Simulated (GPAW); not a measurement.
Consider Al2ZnSe4 (I-4).

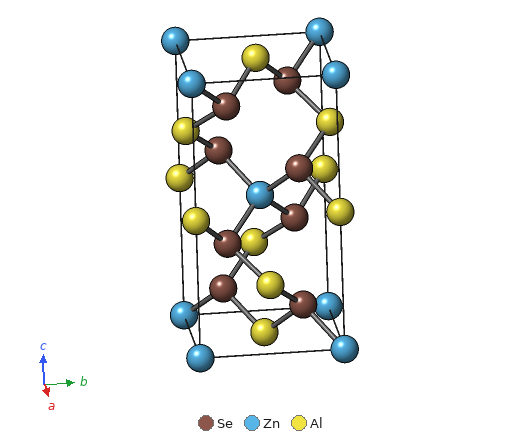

The structure (selenium brown, zinc blue, aluminium yellow). Bonds to atoms that aren't drawn are left out. Some periodic images of atoms are drawn too.

```
Se Zn Al
1.0
    -2.75150    2.75150    5.45000
     2.75150   -2.75150    5.45000
     2.75150    2.75150   -5.45000
Se Zn Al
4 1 2
Direct
  0.13000 0.62000 0.01000
  0.88000 0.87000 0.49000
  0.61000 0.12000 0.99000
  0.38000 0.39000 0.51000
  0.00000 0.00000 0.00000
  0.50000 0.50000 0.00000
  0.75000 0.25000 0.50000
```

Absorber: atom 5, with 4 Se at 2.44 Å (tetrahedral, site symmetry -4). Method: GPAW, LDA, full core hole (charged cell), 7-atom cell with 5.5 Å between holes, 4×4×4 k points, dipole transitions, Gaussian full width 1.67 eV up to 4 eV, rising linearly to 3.5 eV at 25 eV.

Where do the maxima of the Zn K edge fall?

Main maxima up to 30 eV above the zero (height): 4.6 eV (2.13), 11.0 eV (1.03), 18.6 eV (0.91) and 27.8 eV (0.80). A K edge sees empty p states on the absorber. The total-energy difference plus the lowest empty eigenvalue puts the zero at 9672.50 eV. One term is added: -30.82 eV, since the hole is spin-paired here and a spin-polarised one costs that much less in the free atom (computed apart). The photon energy is then 9641.68 eV. The tabulated edge of the element is 9659 eV. The functional and the charged cell's background leave an error in such absolute values: in the free atom LDA prices this hole 19.1 eV below PBE (computed apart), and PBE is itself good to a few eV.

The Zn K spectrum (energy from the lowest empty level; intensity scaled to a mean of 1 over the first 20 eV; polarised curves are means over the symmetry-equivalent atoms):

| E (eV) | isotropic | ε ⊥ c | ε ∥ c |
| --- | --- | --- | --- |
| -2.0 | 0.00 | 0.00 | 0.00 |
| -0.5 | 0.01 | 0.01 | 0.03 |
| 1.0 | 0.33 | 0.26 | 0.47 |
| 2.5 | 1.01 | 0.96 | 1.12 |
| 4.0 | 1.88 | 2.04 | 1.57 |
| 5.5 | 1.64 | 1.68 | 1.55 |
| 7.0 | 0.96 | 0.87 | 1.15 |
| 8.5 | 0.85 | 0.75 | 1.04 |
| 10.0 | 0.99 | 1.00 | 0.97 |
| 11.5 | 1.02 | 1.06 | 0.95 |
| 13.0 | 0.99 | 1.03 | 0.90 |
| 14.5 | 0.92 | 0.92 | 0.90 |
| 16.0 | 0.78 | 0.78 | 0.77 |
| 17.5 | 0.85 | 0.86 | 0.83 |
| 19.0 | 0.90 | 0.88 | 0.93 |
| 20.5 | 0.82 | 0.81 | 0.85 |
| 22.0 | 0.83 | 0.82 | 0.84 |
| 23.5 | 0.77 | 0.77 | 0.78 |
| 25.0 | 0.73 | 0.74 | 0.71 |
| 26.5 | 0.77 | 0.78 | 0.75 |
| 28.0 | 0.79 | 0.79 | 0.80 |
| 29.5 | 0.77 | 0.76 | 0.78 |
| 31.0 | 0.75 | 0.73 | 0.78 |

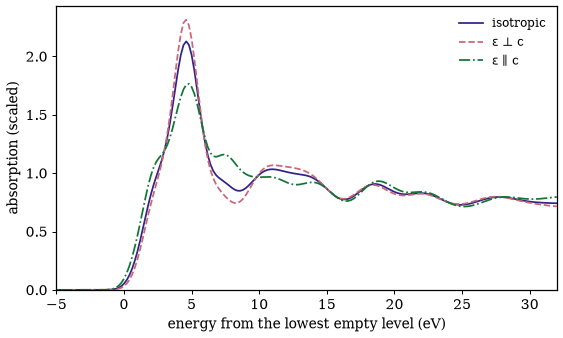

The Zn K edge.

The script folds with a Gaussian, whereas the core hole's own line is a Lorentzian, so the onset is too steep and the first peak too high. The holes are only 5.5 Å apart, so the shape is probably not converged with cell size; no larger cell was run here. The mesh is coarse (0.32 Å⁻¹ between points), so small maxima may be mesh ripples. The structure is a published determination, not relaxed.

Measured cost of the runs behind these results (GPAW, LDA, Al2ZnSe4, 7 atoms, cutoff 430 eV), all on 2 MPI ranks of Arm Neoverse V2, shared host:

| run | k-mesh | spectrum's k-mesh | empty bands | core hole | wall time |
| --- | --- | --- | --- | --- | --- |
| SCF | 5×5×5 | – | – | – | 34 s |
| core-level spectrum | 4×4×4 | 4×4×4 | 101 | FCH | 1.7 min |

[Banner, clock and machine lines of the logs are left out without a mark of their own.]

[Logs are printed without paths, hosts, clocks, repeated set-up lines and the standing remarks that a program may print on its own settings, such as how far it seeks lower states.]

[Hosts, paths, dates, database ids (printed as entryN), source tags and the programs' standing remarks are cut or masked in the printed files.]

[Lists of maxima count a maximum above −3 eV only where it reaches 4 % of the highest in the window and stands out from its surroundings by 2 % of it (1.5 % where it reaches 55 %); shoulders and weaker maxima are passed over, and of the rest the first, up to two pre-edge ones and the few strongest are named.]
